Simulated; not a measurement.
**Run report: C₁₂H, single-point calculation (part 1 of 2)**

The run: single-point calculation of C₁₂H (slab, 26 atoms in the cell). Method and program: DFT LDA, scalar-relativistic, plane waves, PAW, PAW set soft_1, no spin polarisation.

The structure derives from an entry of the Crystallography Open Database. Figures and captions count atoms from 1; the log counts them from 0 in places.

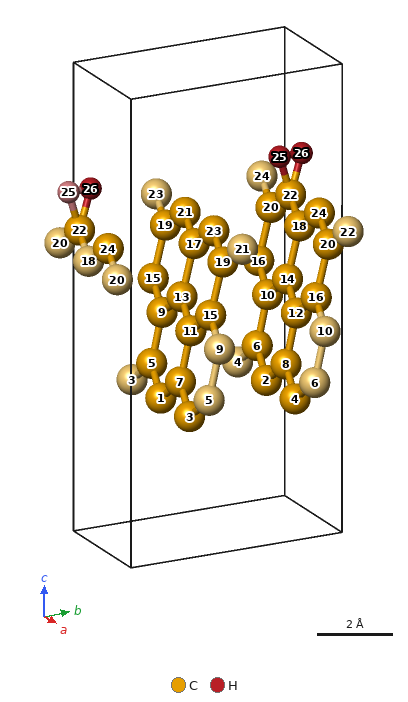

*The structure as given in the input (ball-and-stick view of the cell of the calculation, with the vacuum cut short, seen slightly off an axis; neighbours outside the cell are drawn fainter; atoms are numbered from 1 in the order of the input). An atom can appear more than once, as a periodic image.*

Near neighbours in the periodic cell (some may lie outside the picture): C has 2 C at 1.37 to 1.41 Å; C has 3 C at 1.37 to 1.48 Å; C has 2 C at 1.37 Å and 2 H at 1.15 Å; H has 1 C at 1.15 Å and 1 H at 0.75 Å.

**Input**
```yaml
crystal:
  lattice:
    - [4.889266328, 0.0, 0.0]
    - [-2.444633164, 6.7739291692, 0.0]
    - [0.0, 0.0, 22.7684096771]
  atoms:
    - { symbol: C, position: [0.4020794403, 0.3041588806, 0.175682011] }
    - { symbol: C, position: [0.4020794403, 0.8041588805, 0.175682011] }
    - { symbol: C, position: [0.9020794403, 0.3041588806, 0.175682011] }
    - { symbol: C, position: [0.9020794403, 0.8041588805, 0.175682011] }
    - { symbol: C, position: [0.1630408159, 0.3260816317, 0.2059829668] }
    - { symbol: C, position: [0.1630408159, 0.8260816317, 0.2059829668] }
    - { symbol: C, position: [0.6630408159, 0.3260816317, 0.2059829668] }
    - { symbol: C, position: [0.6630408159, 0.8260816317, 0.2059829668] }
    - { symbol: C, position: [0.1846395683, 0.3692791367, 0.2666259491] }
    - { symbol: C, position: [0.1846395683, 0.8692791367, 0.2666259491] }
    - { symbol: C, position: [0.6846395683, 0.3692791367, 0.2666259491] }
    - { symbol: C, position: [0.6846395683, 0.8692791367, 0.2666259491] }
    - { symbol: C, position: [0.4461625696, 0.3923265051, 0.2960492075] }
    - { symbol: C, position: [0.4461625696, 0.8923265051, 0.2960492075] }
    - { symbol: C, position: [0.9461625696, 0.3923265051, 0.2960492075] }
    - { symbol: C, position: [0.9461625696, 0.8923265051, 0.2960492075] }
    - { symbol: C, position: [0.4715644646, 0.4431294558, 0.359109959] }
    - { symbol: C, position: [0.4715644646, 0.9431294558, 0.359109959] }
    - { symbol: C, position: [0.9715644646, 0.4431294558, 0.359109959] }
    - { symbol: C, position: [0.9715644646, 0.9431294558, 0.359109959] }
    - { symbol: C, position: [0.2327030006, 0.4654044969, 0.3851129614] }
    - { symbol: C, position: [0.2327030006, 0.9654044969, 0.3851129614] }
    - { symbol: C, position: [0.7327030006, 0.4654044969, 0.3851129614] }
    - { symbol: C, position: [0.7327030006, 0.9654044969, 0.3851129614] }
    - { symbol: H, position: [0.2327030006, 0.9133323862, 0.4329863094] }
    - { symbol: H, position: [0.2327030006, 1.0174766075, 0.4329863094] }
basis:
  ecutwfc: 420
kpoints:
  mp_grid: { grid: [6, 4, 1] }
hamiltonian:
  xc: lda
  pseudopotentials: { kind: paw, paw: { folder: soft_1 } }
scf:
  occupations: { method: gaussian, width: 0.05 }
output:
  forces: true
  eigenvalues: true
  write_density: true
  write_potential: true
  elf: true
  volumetric_format: npy
efield:
  axis: 3
  dipole_correction: true
  ramp_width: 0.04
```

Hardware: 2 threads of Arm Neoverse N1, 98 GiB of memory available, shared host.

Command:
```bash
dft run input.yaml --threads 2 --pin off --max-ram 6144MiB --backend cpu --events-out ev --progress --plain --runs-dir out
```

**What the program printed**
```
Warning: [file] the record states the generating functional pbe (its physics header spells it `PBE`), which answers neither for hamiltonian.xc's functional nor for the lda family's — results may be inconsistent (PPs are generated against a specific XC)
Warning: [file] the record states the generating functional pbe (its physics header spells it `PBE`), which answers neither for hamiltonian.xc's functional nor for the lda family's — results may be inconsistent (PPs are generated against a specific XC)
Engine: dft, aarch64-unknown-linux-gnu
Pseudopotentials: kind: paw
Pseudopotential: C, paw, valence charge 4, recommended cutoff 420 eV (normal), [file]
Pseudopotential: H, paw, valence charge 1, recommended cutoff 420 eV (normal), [file]
Functional definition: SPW92
  exchange = slater_x
  correlation = pw_c
Crystal: 26 atoms, lattice volume = 754.079 Å³
Basis set: ecut = 420 eV, 14683 PW (Γ)
Bands: 75, of which v1, the nominal top of the filled ones, is band 49 counted from 1 (48 counted from 0)
Symmetry: 1 space group operations
Space group: P1 (ITA 1), of the structure as read, at distance tolerance 9.1e-5 Å
k-points: 14 of 24 (time reversal used)
Non-local potential: C, projectors of the file, l = 0: 2, l = 1: 2, l = 2: 1
Non-local potential: H, projectors of the file, l = 0: 2, l = 1: 1
PAW form: soft (Blöchl's): semilocal exchange-correlation on the pseudo side does not see the compensation charge
PAW frozen core: C, regenerated for the run's functional, and the local potential with it (the file was generated under x = pbe(κ = 0.804, μ = 0.2195149727645171), c = pbe(β = 0.06672455060314922))
PAW one-centre angular grid: C, 110 points (default); XC on 64 Gauss nodes
PAW one-centre angular grid: H, 110 points (default); XC on 64 Gauss nodes
Initial wavefunctions: pseudopotential atomic-orbital guess
Functional: x = slater, c = lda
SCF iter   1: F=—  HF=-5850.844816 eV  |F-HF|=—  |Δ(HF+E_count)|=         —  Δρ=7.04e-2  dr2=3.85e1  ethr=3.10e-3  p=0.000 e·Å  D=2.46e-7 V/Å  ΔV_dip=-0.00 eV  dr2_dipole=1.69e0  V_vac-E_F(+/−)=8.86/8.86 eV  ⟨swp⟩=7.6  Hψ=5468  notcnv=0  defer=199
efield: sawtooth ramp at fractional position 0.7843 (placed from the atoms, in the widest stretch of the axis that holds none; the zero of the levels goes with the place), width 0.0400; the density the first Hamiltonian is built on has a dipole p = 0.000 e·Å; the dipole correction subtracts the counter field D = 2.46e-7 V/Å, which shifts the + side's vacuum level by -0.00 eV against the − side's; the planar-averaged density in the ramp window peaks in size at 1.4e-6 e/Å³
preconditioner: auto → LDOS  [metal: Δε(μ)=0.004 eV  Ē_g=14.729 eV  σ=0.050 eV  W_gap=0.04  n_scr=98 (ndim 8)  ℏωp=13.4 eV  f_vac=0.628  D(μ)=18.13/eV (n_scr^D=126)  β→1.0]
SCF iter   2: F=—  HF=-5837.404957 eV  |F-HF|=—  |Δ(HF+E_count)|=    1.34e1  Δρ=2.70e-2  dr2=1.89e1  ethr=3.10e-3  p=0.489 e·Å  D=1.17e-1 V/Å  ΔV_dip=-2.67 eV  dr2_dipole=3.73e0  V_vac-E_F(+/−)=5.57/8.25 eV  ⟨swp⟩=3.3  Hψ=2723  notcnv=0  defer=268
SCF iter   3: F=—  HF=-5836.077952 eV  |F-HF|=—  |Δ(HF+E_count)|=    1.33e0  Δρ=9.05e-3  dr2=2.18e0  ethr=3.10e-3  p=0.370 e·Å  D=8.88e-2 V/Å  ΔV_dip=-2.02 eV  dr2_dipole=2.06e-1  V_vac-E_F(+/−)=5.87/7.89 eV  ⟨swp⟩=2.6  Hψ=2046  notcnv=0  defer=240
SCF iter   4: F=—  HF=-5835.878545 eV  |F-HF|=—  |Δ(HF+E_count)|=   1.99e-1  Δρ=5.78e-3  dr2=9.47e-1  ethr=2.23e-3  p=0.407 e·Å  D=9.77e-2 V/Å  ΔV_dip=-2.23 eV  dr2_dipole=1.73e-1  V_vac-E_F(+/−)=5.33/7.56 eV  ⟨swp⟩=2.1  Hψ=912  notcnv=0  defer=240
SCF iter   5: F=—  HF=-5835.827112 eV  |F-HF|=—  |Δ(HF+E_count)|=   5.14e-2  Δρ=4.61e-3  dr2=6.32e-1  ethr=9.67e-4  p=0.406 e·Å  D=9.75e-2 V/Å  ΔV_dip=-2.22 eV  dr2_dipole=1.29e-1  V_vac-E_F(+/−)=5.07/7.29 eV  ⟨swp⟩=1.9  Hψ=1023  notcnv=0  defer=244
SCF iter   6: F=—  HF=-5835.792083 eV  |F-HF|=—  |Δ(HF+E_count)|=   3.50e-2  Δρ=2.40e-3  dr2=1.62e-1  ethr=6.44e-4  p=0.400 e·Å  D=9.60e-2 V/Å  ΔV_dip=-2.19 eV  dr2_dipole=3.76e-2  V_vac-E_F(+/−)=4.92/7.11 eV  ⟨swp⟩=1.5  Hψ=1064  notcnv=0  defer=250
SCF iter   7: F=—  HF=-5835.781104 eV  |F-HF|=—  |Δ(HF+E_count)|=   1.10e-2  Δρ=9.72e-4  dr2=1.14e-2  ethr=1.66e-4  p=0.392 e·Å  D=9.41e-2 V/Å  ΔV_dip=-2.14 eV  dr2_dipole=8.01e-4  V_vac-E_F(+/−)=4.87/7.01 eV  ⟨swp⟩=1.3  Hψ=794  notcnv=0  defer=260
SCF iter   8: F=—  HF=-5835.779424 eV  |F-HF|=—  |Δ(HF+E_count)|=   1.68e-3  Δρ=6.21e-4  dr2=9.78e-3  ethr=1.16e-5  p=0.385 e·Å  D=9.23e-2 V/Å  ΔV_dip=-2.10 eV  dr2_dipole=2.20e-3  V_vac-E_F(+/−)=4.88/6.98 eV  ⟨swp⟩=2.0  Hψ=1346  notcnv=0  defer=260
SCF iter   9: F=—  HF=-5835.779161 eV  |F-HF|=—  |Δ(HF+E_count)|=   2.62e-4  Δρ=3.00e-4  dr2=1.90e-3  ethr=9.98e-6  p=0.385 e·Å  D=9.24e-2 V/Å  ΔV_dip=-2.10 eV  dr2_dipole=3.23e-4  V_vac-E_F(+/−)=4.88/6.99 eV  ⟨swp⟩=1.0  Hψ=790  notcnv=0  defer=260
SCF iter  10: F=—  HF=-5835.779181 eV  |F-HF|=—  |Δ(HF+E_count)|=   1.96e-5  Δρ=1.30e-4  dr2=1.57e-4  ethr=1.94e-6  p=0.384 e·Å  D=9.22e-2 V/Å  ΔV_dip=-2.10 eV  dr2_dipole=4.50e-7  V_vac-E_F(+/−)=4.89/6.99 eV  ⟨swp⟩=1.3  Hψ=862  notcnv=0  defer=260
SCF iter  11: F=—  HF=-5835.779200 eV  |F-HF|=—  |Δ(HF+E_count)|=   1.92e-5  Δρ=5.03e-5  dr2=3.38e-5  ethr=1.60e-7  p=0.384 e·Å  D=9.20e-2 V/Å  ΔV_dip=-2.10 eV  dr2_dipole=1.52e-6  V_vac-E_F(+/−)=4.90/6.99 eV  ⟨swp⟩=2.7  Hψ=1329  notcnv=0  defer=260
SCF iter  12: F=—  HF=-5835.779398 eV  |F-HF|=—  |Δ(HF+E_count)|=   1.98e-4  Δρ=2.73e-5  dr2=1.73e-5  ethr=3.45e-8  p=0.384 e·Å  D=9.20e-2 V/Å  ΔV_dip=-2.10 eV  dr2_dipole=4.33e-6  V_vac-E_F(+/−)=4.90/7.00 eV  ⟨swp⟩=2.7  Hψ=1471  notcnv=0  defer=260
SCF iter  13: F=—  HF=-5835.779400 eV  |F-HF|=—  |Δ(HF+E_count)|=   1.86e-6  Δρ=1.17e-5  dr2=3.52e-6  ethr=1.77e-8  p=0.384 e·Å  D=9.20e-2 V/Å  ΔV_dip=-2.10 eV  dr2_dipole=9.17e-7  V_vac-E_F(+/−)=4.90/7.00 eV  ⟨swp⟩=1.5  Hψ=1018  notcnv=0  defer=260
SCF iter  14: F=—  HF=-5835.779401 eV  |F-HF|=—  |Δ(HF+E_count)|=   8.45e-7  Δρ=5.82e-6  dr2=6.74e-7  ethr=3.59e-9  p=0.384 e·Å  D=9.20e-2 V/Å  ΔV_dip=-2.10 eV  dr2_dipole=1.08e-7  V_vac-E_F(+/−)=4.90/7.00 eV  ⟨swp⟩=1.0  Hψ=790  notcnv=0  defer=260
SCF iter  15: F=—  HF=-5835.779401 eV  |F-HF|=—  |Δ(HF+E_count)|=   4.35e-8  Δρ=2.77e-6  dr2=1.13e-7  ethr=6.88e-10  p=0.384 e·Å  D=9.21e-2 V/Å  ΔV_dip=-2.10 eV  dr2_dipole=6.74e-9  V_vac-E_F(+/−)=4.90/7.00 eV  ⟨swp⟩=2.2  Hψ=1222  notcnv=0  defer=260
SCF iter  16: F=-5835.779401 eV  HF=-5835.779401 eV  |F-HF|=1.59e-8  |Δ(HF+E_count)|=   6.99e-8  Δρ=1.46e-6  dr2=2.50e-8  ethr=1.02e-10  p=0.384 e·Å  D=9.21e-2 V/Å  ΔV_dip=-2.10 eV  dr2_dipole=1.62e-10  V_vac-E_F(+/−)=4.90/7.00 eV  ⟨swp⟩=34.6  Hψ=12463  notcnv=0
SCF 1 converged in 16 iterations: F = -5835.779401 eV  dr2 = 2.50e-8
  greatest PAW one-centre occupation: 0.694 electrons in one spin orbital (limit 2), on the C atom at site 22 (counted from 0), in its partial waves of l = 0
```

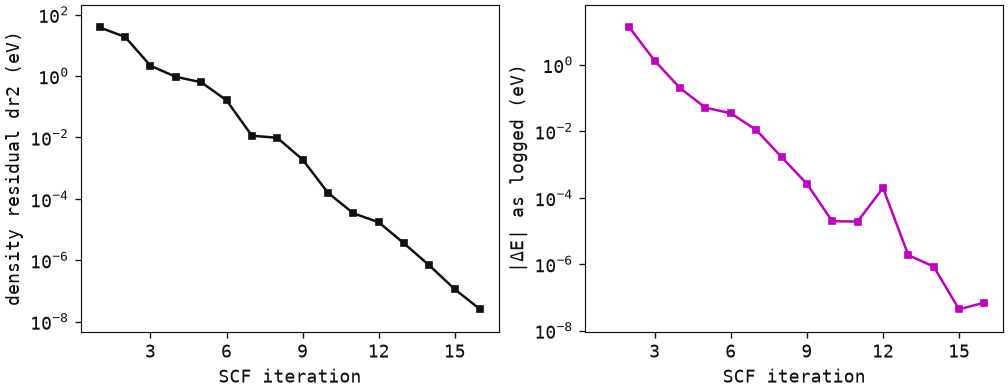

*Convergence of the self-consistent field: density residual dr2 and size of the energy change against the SCF iteration.*

The residual falls at every step.

```
WARN: The output density's exchange-correlation potential varies sharply where the density is thin. Do not read a vacuum level from v_tot or v_xc, or from such a field of the output density. On a cell that repeats whose density bears no net charge and no dipole along the vacuum's axis use v_es (v_loc + v_h of the components); under efield.dipole_correction with no amplitude use v_es + v_field, which holds any external_charges[].barrier, or the levels of the report's work_function block, which leave it out; under a non-zero efield.amplitude the vacuum is tilted and has no level; on a cell that repeats and bears such a dipole with no correction it is tilted too, and efield.dipole_correction with no amplitude gives each side of its ramp a level where efield: is served; in a cell that repeats whose density bears a net charge (total_charge, or a fill off its count) it is curved and has none; of a slab under crystal.periodic whose density bears no net charge use v_es, which has a level on each side, short of where the two are joined; of another it falls or rises all the way out and has none; of a slab beside external_charges read slab_vacuum_level instead, which it has where they leave it neutral. The grid or the basis barely resolves most such structure, and the values can differ between equally converged runs; as a rule a tighter scf.convergence.dr2_threshold does not remove it. Where the density itself ripples (under the LDA too) a higher basis.ecutwfc lessens it. The files hold the spikes' plane waves up to the density's cutoff. Files: v_tot_of_output_density and the like, and their columns of v_z.tsv (output.write_potential); v_xc_of_output_density and the like, and their columns of v_comp_z.tsv (output.write_potential_components). Measured: with its Gaussian average of σ = 0.25 Å subtracted twice, the exchange-correlation potential is over 0.1 eV at 381 of the grid points where the equally averaged density (valence and model cores) is under 1e-3 e/Å³, and 0.336 eV at the most among them, at an averaged density of 2.7e-5 e/Å³. The input density's (outcome.potential() and, of a run that writes arrays, v_tot and v_xc) is over 0.1 eV, so measured, at 389 points of its own thin density, 0.335 eV at the most. See output.write_potential in the manual, Limitations
SCF converged after 16 iterations
Free energy (F): -5835.779401 eV
Harris-Foulkes:  -5835.779401 eV  (|F-HF|=1.59e-8)
Internal energy: -5835.759767 eV  (E = F + TS)
E sigma→0 (E₀):  -5835.769584 eV
Entropy (-TS):   -0.019634 eV (-0.755 meV/atom)
Fermi energy:    -2.406229 eV
Dipole field:    D = 0.092061 V/Å  (p = 0.383645 e·Å, saw-weighted, corrected)
Work function:   Φ+ = 4.9014 eV   Φ− = 6.9974 eV
Levels:          The Fermi level and band energies are counted from a zero that moves with the ramp; work functions are not
```

Cost: the LDA single point behind this (26 atoms in its input) took 1.9 min of wall time on 2 threads of Arm Neoverse N1. The machine was shared, so the time is rough. The program was a development build.
